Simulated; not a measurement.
**P2H4+ (doublet): correlated methods under varied settings**

What do other methods and options give for P2H4+ (doublet) at this geometry, and how long do they take?

The runs use an electronic-structure code, Gaussian basis; the settings change from run to run.

19 further runs of the same task are left out: 3 for a known fault of the program, 8 that didn't finish, 8 set aside as unsound or not needed.

### 1 The geometry

The geometry is a PBE0/def2-TZVP stationary point (not a proven minimum) of the parent state, kept for this charge and spin.

6 atoms, charge 1, spin multiplicity 2.

Atoms are counted from 1 here; the program's logs count them from 0.

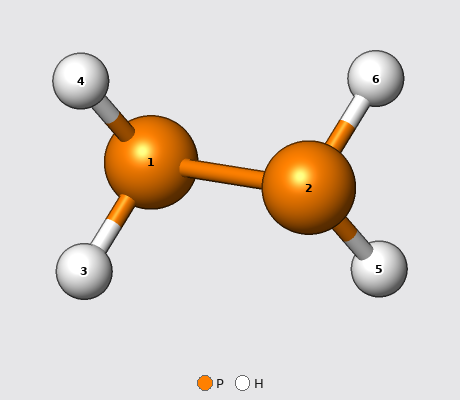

The structure; phosphorus orange, hydrogen white; atoms are numbered from 1 in the order of the file.

### 2 CASCI(3,5)/6-31G

in.yaml reads:

```yaml
crystal:
  periodic: [false, false, false]
  atoms:
    - {symbol: P, position_ang: [-0.131922, 0.000000, 1.106074]}
    - {symbol: P, position_ang: [0.131922, 0.000000, -1.106074]}
    - {symbol: H, position_ang: [0.834303, -1.022760, 1.311716]}
    - {symbol: H, position_ang: [0.834305, 1.022759, 1.311716]}
    - {symbol: H, position_ang: [-0.834305, -1.022759, -1.311716]}
    - {symbol: H, position_ang: [-0.834303, 1.022760, -1.311716]}
basis:
  gaussian: {orbitals: 6-31G}
total_charge: 1
magnetization: {spin_polarized: false, initial_magnetization: 1}
correlation: {active_space: {window: {electrons: 3, orbitals: 5}, fixed_orbitals: true}}
accuracy: high
scf: {lower_state_search: full}
output: {forces: true}
```

Launch:

```bash
$ dft run in.yaml --threads 1 --pin off --events-out ev --progress --plain --max-ram 2393MiB
```

Output (excerpt; [...] marks lines left out):

```text
Functional definition: HF
  name "HF"
  cite "Fock, Z. Phys. 61, 126 (1930) doi:10.1007/BF01340294"
  parent pbe
[...]
796 factors; integrals over basis functions are off by at most 3.1e-9 eV
[...]
mean field -18594.41221538 eV, -683.3320451699 hartree, gradient 1.7e-8 eV, S^2 0.750000; 9 other end points of the search recorded, 0 dependent functions left out
reference -18594.41221538 eV, -683.3320451699 hartree; 17, 16 occupied and 17, 18 virtual orbitals, 796 factors
state -18594.69507501 eV, -683.3424400694 hartree
[...]
WARN: the results are in doubt because the forces break the atoms' symmetry
Total energy: -18594.69507501 eV, -683.3424400694 hartree
Atom 0 at    -0.131922     0.000000     1.106074 Å, force     2.374328    -0.000002     0.358019 eV/Å
Atom 1 at     0.131922     0.000000    -1.106074 Å, force    -2.120343     0.000002    -0.514293 eV/Å
Atom 2 at     0.834303    -1.022760     1.311716 Å, force    -0.576535    -0.347540     0.756635 eV/Å
Atom 3 at     0.834305     1.022759     1.311716 Å, force    -0.576534     0.347542     0.756635 eV/Å
Atom 4 at    -0.834305    -1.022759    -1.311716 Å, force     0.449542    -0.305307    -0.678498 eV/Å
Atom 5 at    -0.834303     1.022760    -1.311716 Å, force     0.449542     0.305306    -0.678498 eV/Å
Dipole moment:    -0.044101     0.000000     0.076656 e Å
In doubt: the forces break the atoms' symmetry
```

Run time: 5.5 s. Hardware: 1 thread of Intel Xeon at 2.50GHz, shared host.

From the report: 24 determinants; active occupations 1.97, 1.00, 0.02, 0.00, 0.00. The program marks this result as in doubt; its last lines say why.

### 3 BCCD(T) on ROHF/def2-SVP

Edit in.yaml of step 2 so:

```diff
@@ -10,8 +10,5 @@
 basis:
-  gaussian: {orbitals: 6-31G}
+  gaussian: {orbitals: def2-SVP}
 total_charge: 1
 magnetization: {spin_polarized: false, initial_magnetization: 1}
-correlation: {active_space: {window: {electrons: 3, orbitals: 5}, fixed_orbitals: true}}
-accuracy: high
-scf: {lower_state_search: full}
-output: {forces: true}
+correlation: {method: bccd_t, electrons: outside_noble_gas}
```

Launched as before.

Output (excerpt; [...] marks lines left out):

```text
Functional definition: HF
  name "HF"
  cite "Fock, Z. Phys. 61, 126 (1930) doi:10.1007/BF01340294"
  parent pbe
[...]
528 factors; integrals over basis functions are off by at most 1.2e-3 eV
[...]
mean field -18592.43089350 eV, -683.2592329339 hartree, gradient 3.0e-6 eV, S^2 0.750000; 6 other end points of the search recorded, 0 dependent functions left out
determinant -18592.43089350 eV, -683.2592329339 hartree, with singles and doubles -18600.10398506 eV, -683.5412138476 hartree
determinant -18592.41962942 eV, -683.2588189863 hartree, with singles and doubles -18600.10900191 eV, -683.5413982135 hartree
determinant -18589.41904601 eV, -683.1485495801 hartree, with singles and doubles -18597.51763927 eV, -683.4461673928 hartree
determinant -18592.43089350 eV, -683.2592329339 hartree, with singles and doubles -18600.10573821 eV, -683.5412782749 hartree
determinant -18592.41962942 eV, -683.2588189863 hartree, with singles and doubles -18600.10879335 eV, -683.5413905490 hartree
[...]
10 core orbitals not correlated: weight in the atoms' cores, before any rotation towards them, 1.000 or more for the frozen orbitals, at most 0.000 for the correlated occupied ones
reference -18592.41962942 eV, -683.2588189863 hartree; 7, 6 occupied and 39, 40 virtual orbitals, 528 factors
second order -6.43146803 eV of doubles, -0.14077548 eV of singles
cycle   1  -7.68810779 eV  change    1.1e-3 eV  update   5.7e-3
[...]
cycle   8  -7.68532271 eV  change   -1.1e-5 eV  update   1.5e-5
perturbative correction -0.27008819 eV, -0.0099255579 hartree
Total energy: -18600.37504032 eV, -683.5511749446 hartree
```

Wall time 16 s (1 thread of Intel Xeon at 2.50GHz, shared host).

From the report: correlation -7.9554 eV; largest double amplitude 0.07.

### 4 CCSD(T) on UHF/cc-pVDZ

Edit in.yaml of step 3 so:

```diff
@@ -10,5 +10,6 @@
 basis:
-  gaussian: {orbitals: def2-SVP}
+  gaussian: {orbitals: cc-pVDZ, point_charges: [{charge: -1.00, position_ang: [3.416, 0.813, -0.134]}]}
 total_charge: 1
-magnetization: {spin_polarized: false, initial_magnetization: 1}
-correlation: {method: bccd_t, electrons: outside_noble_gas}
+magnetization: {spin_polarized: true, initial_magnetization: 1}
+correlation: {method: ccsd_t, electrons: outside_noble_gas}
+accuracy: high
```

Launched as before.

Output (excerpt; [...] marks lines left out):

```text
Functional definition: HF
  name "HF"
  cite "Fock, Z. Phys. 61, 126 (1930) doi:10.1007/BF01340294"
  parent pbe
[...]
1305 factors; integrals over basis functions are off by at most 2.9e-9 eV
[...]
mean field -18602.61891795 eV, -683.6336359266 hartree, gradient 2.2e-8 eV, S^2 0.821116; 4 other end points of the search recorded, 0 dependent functions left out
determinant -18602.61891795 eV, -683.6336359266 hartree, with singles and doubles -18610.06326463 eV, -683.9072106212 hartree
determinant -18599.54319890 eV, -683.5206053363 hartree, with singles and doubles -18607.11940111 eV, -683.7990256321 hartree
determinant -18599.53485263 eV, -683.5202986165 hartree, with singles and doubles -18607.57010237 eV, -683.8155885981 hartree
10 core orbitals not correlated: weight in the atoms' cores, before any rotation towards them, 1.000 or more for the frozen orbitals, at most 0.000 for the correlated occupied ones
reference -18602.61891795 eV, -683.6336359266 hartree; 7, 6 occupied and 39, 40 virtual orbitals, 1305 factors
second order -6.16612292 eV of doubles, -0.00000000 eV of singles
cycle   1  -7.44447628 eV  change   -1.3e-4 eV  update   2.1e-3
[...]
cycle  21  -7.44590547 eV  change   4.3e-10 eV  update   1.3e-9
perturbative correction -0.25396931 eV, -0.0093332000 hartree
Total energy: -18610.31879273 eV, -683.9166011057 hartree
```

Wall time 21 s (1 thread of Intel Xeon at 2.50GHz, shared host); peak memory 0.27 GiB.

From the report: ⟨S²⟩ of the determinant 0.821 (pure doublet: 0.75); correlation -7.6999 eV; T1 0.027; largest double amplitude 0.07.

### 5 HF/cc-pVDZ

Edit in.yaml of step 4 so:

```diff
@@ -10,6 +10,7 @@
 basis:
-  gaussian: {orbitals: cc-pVDZ, point_charges: [{charge: -1.00, position_ang: [3.416, 0.813, -0.134]}]}
+  gaussian: {orbitals: cc-pVDZ}
 total_charge: 1
-magnetization: {spin_polarized: true, initial_magnetization: 1}
-correlation: {method: ccsd_t, electrons: outside_noble_gas}
-accuracy: high
+magnetization: {spin_polarized: false, initial_magnetization: 1}
+hamiltonian: {xc: hf}
+scf: {lower_state_search: off}
+output: {orbitals: {seedname: orbitals}}
```

Same command.

Output:

```text
Functional definition: HF
  name "HF"
  cite "Fock, Z. Phys. 61, 126 (1930) doi:10.1007/BF01340294"
  parent pbe
  exchange = exact_x
  correlation = 0
these checks for a lower state are left out or cut short: stability, starts, cluster_reference, orbital_swaps, neighbouring_geometries, increment
556 factors; integrals over basis functions are off by at most 1.2e-3 eV
mean field evaluation 1: about -18597.5313 eV, gradient 1.1e1 eV
mean field evaluation 2: about -18597.5379 eV, gradient 1.1e1 eV
mean field evaluation 4: about -18598.3329 eV, gradient 9.9e-1 eV
mean field evaluation 8: about -18598.3459 eV, gradient 5.9e-3 eV
mean field evaluation 16: about -18598.3459 eV, gradient 5.2e-5 eV
mean field -18598.34590043 eV, -683.4766054294 hartree, gradient 5.1e-6 eV, S^2 0.750000; 0 other end points of the search recorded, 0 dependent functions left out
reference -18598.34590043 eV, -683.4766054294 hartree; 17, 16 occupied and 39, 40 virtual orbitals, 556 factors
Total energy: -18598.34590043 eV, -683.4766054294 hartree
Checks for a lower state left out: stability, starts, cluster_reference, orbital_swaps, neighbouring_geometries, increment
```

It took 1.2 s on 1 thread of Intel Xeon at 2.50GHz, shared host.

### 6 CCSD/6-31G*

Edit in.yaml of step 5 so:

```diff
@@ -10,7 +10,6 @@
 basis:
-  gaussian: {orbitals: cc-pVDZ}
+  gaussian: {orbitals: "6-31G*"}
 total_charge: 1
-magnetization: {spin_polarized: false, initial_magnetization: 1}
-hamiltonian: {xc: hf}
-scf: {lower_state_search: off}
-output: {orbitals: {seedname: orbitals}}
+magnetization: {spin_polarized: true, initial_magnetization: 1}
+hamiltonian: {xc: {name: B3LYP}, pseudopotentials: {relativity: scalar}}
+correlation: {method: ccsd, electrons: valence}
```

Launched as before.

Output (excerpt; [...] marks lines left out):

```text
Functional definition: B3LYP
  name "B3LYP"
  cite "Stephens, Devlin, Chabalowski & Frisch, J. Phys. Chem. 98, 11623 (1994) doi:10.1021/j100096a001"
  cite "Becke, Phys. Rev. A 38, 3098 (1988) doi:10.1103/PhysRevA.38.3098"
  cite "Lee, Yang & Parr, Phys. Rev. B 37, 785 (1988) doi:10.1103/PhysRevB.37.785"
  cite "Vosko, Wilk & Nusair, Can. J. Phys. 58, 1200 (1980) doi:10.1139/p80-159"
[...]
458 factors; integrals over basis functions are off by at most 8.4e-4 eV
[...]
mean field -18673.08456169 eV, -686.2232005709 hartree, gradient 5.6e-6 eV, S^2 0.758975; 0 other end points of the search recorded, 0 dependent functions left out
10 core orbitals not correlated: weight in the atoms' cores, before any rotation towards them, 1.000 or more for the frozen orbitals, at most 0.000 for the correlated occupied ones
reference -18636.70710312 eV, -684.8863536257 hartree; 7, 6 occupied and 29, 30 virtual orbitals, 458 factors
second order -5.58115828 eV of doubles, -0.23311889 eV of singles
cycle   1  -6.38428173 eV  change   -5.7e-1 eV  update   7.1e-2
[...]
cycle  11  -6.69608863 eV  change    4.9e-9 eV  update   7.7e-6
Total energy: -18643.40319174 eV, -685.1324303439 hartree
Relativity: scalar
```

Run time: 4.5 s. Hardware: 1 thread of Intel Xeon at 2.50GHz, shared host.

From the report: ⟨S²⟩ of the determinant 0.759 (pure doublet: 0.75); correlation -6.6961 eV; T1 0.013; largest double amplitude 0.07. The orbitals are Kohn-Sham ones, so correlation energy and T1 don't compare with those on Hartree-Fock orbitals.

### 7 CCSDT on UHF/6-31G

Edit in.yaml of step 6 so:

```diff
@@ -10,6 +10,6 @@
 basis:
-  gaussian: {orbitals: "6-31G*"}
+  gaussian: {orbitals: 6-31G}
 total_charge: 1
 magnetization: {spin_polarized: true, initial_magnetization: 1}
-hamiltonian: {xc: {name: B3LYP}, pseudopotentials: {relativity: scalar}}
-correlation: {method: ccsd, electrons: valence}
+correlation: {method: ccsdt, electrons: valence}
+output: {forces: true}
```

Same command.

Output (excerpt; [...] marks lines left out):

```text
Functional definition: HF
  name "HF"
  cite "Fock, Z. Phys. 61, 126 (1930) doi:10.1007/BF01340294"
  parent pbe
[...]
742 factors; integrals over basis functions are off by at most 6.4e-8 eV
[...]
mean field -18594.64173683 eV, -683.3404799277 hartree, gradient 2.8e-6 eV, S^2 0.805791; 4 other end points of the search recorded, 0 dependent functions left out
determinant -18594.64173683 eV, -683.3404799277 hartree, with singles and doubles -18598.69322832 eV, -683.4893694937 hartree
determinant -18591.42381808 eV, -683.2222235949 hartree, with singles and doubles -18596.12730857 eV, -683.3950736821 hartree
determinant -18591.24732463 eV, -683.2157375802 hartree, with singles and doubles -18595.18305351 eV, -683.3603729487 hartree
10 core orbitals not correlated: weight in the atoms' cores, before any rotation towards them, 1.000 or more for the frozen orbitals, at most 0.000 for the correlated occupied ones
reference -18594.64173683 eV, -683.3404799277 hartree; 7, 6 occupied and 17, 18 virtual orbitals, 742 factors
second order -3.04674471 eV of doubles, -0.00000000 eV of singles
cycle   1  -3.66247586 eV  change   -6.2e-1 eV  update   8.2e-2
[...]
cycle  15  -4.14313172 eV  change    1.3e-6 eV  update   5.7e-7
[...]
Total energy: -18598.78486855 eV, -683.4927372099 hartree
Atom 0 at    -0.131922     0.000000     1.106074 Å, force     1.220471    -0.000001     0.492225 eV/Å
Atom 1 at     0.131922     0.000000    -1.106074 Å, force    -1.220471     0.000001    -0.492225 eV/Å
Atom 2 at     0.834303    -1.022760     1.311716 Å, force    -0.075580    -0.788794     0.729104 eV/Å
Atom 3 at     0.834305     1.022759     1.311716 Å, force    -0.075579     0.788795     0.729104 eV/Å
Atom 4 at    -0.834305    -1.022759    -1.311716 Å, force     0.075579    -0.788795    -0.729104 eV/Å
Atom 5 at    -0.834303     1.022760    -1.311716 Å, force     0.075580     0.788794    -0.729104 eV/Å
Dipole moment:    -0.000000    -0.000000     0.000000 e Å
```

Wall time 55 s (1 thread of Intel Xeon at 2.50GHz, shared host); peak memory 0.42 GiB.

From the report: ⟨S²⟩ of the determinant 0.806 (pure doublet: 0.75); correlation -4.1431 eV; T1 0.027; largest double amplitude 0.09.

### 8 All runs side by side

Where basis and cores are those of an earlier UCCSDT(Q)/cc-pVDZ run (-18606.4192 eV), and the state is the same kind, the miss against it is given. † marks a result that the program doubts.

```
                                          level         correlated  functions  energy (eV)  from UCCSDT(Q) (meV)   time
                             CASCI(3,5)/6-31G †                            34  -18594.6951                        5.5 s
                       BCCD(T) on ROHF/def2-SVP  outside noble gas         56  -18600.3750                         16 s
 CCSD(T) on UHF/cc-pVDZ (beside a point charge)  outside noble gas         56  -18610.3188                         21 s
                                     HF/cc-pVDZ                            56  -18598.3459                8073.3  1.2 s
CCSD/6-31G* (on B3LYP orbitals, relativity set)            valence         46  -18643.4032                        4.5 s
                             CCSDT on UHF/6-31G            valence         34  -18598.7849                         55 s
```

### 9 Summary of results

| quantity | value |
| --- | --- |
| runs | 6 |
| quickest | HF/cc-pVDZ, 1.2 s |
| slowest | CCSDT on UHF/6-31G, 55 s |

What this shows: Total energies in different bases, with other cores or another treatment of relativity can't be set against each other. CCSDT on UHF/6-31G took 46 times as long as HF/cc-pVDZ; the jobs differ in more than the method. Hartree-Fock, CASSCF and CASCI lack dynamic correlation by design.
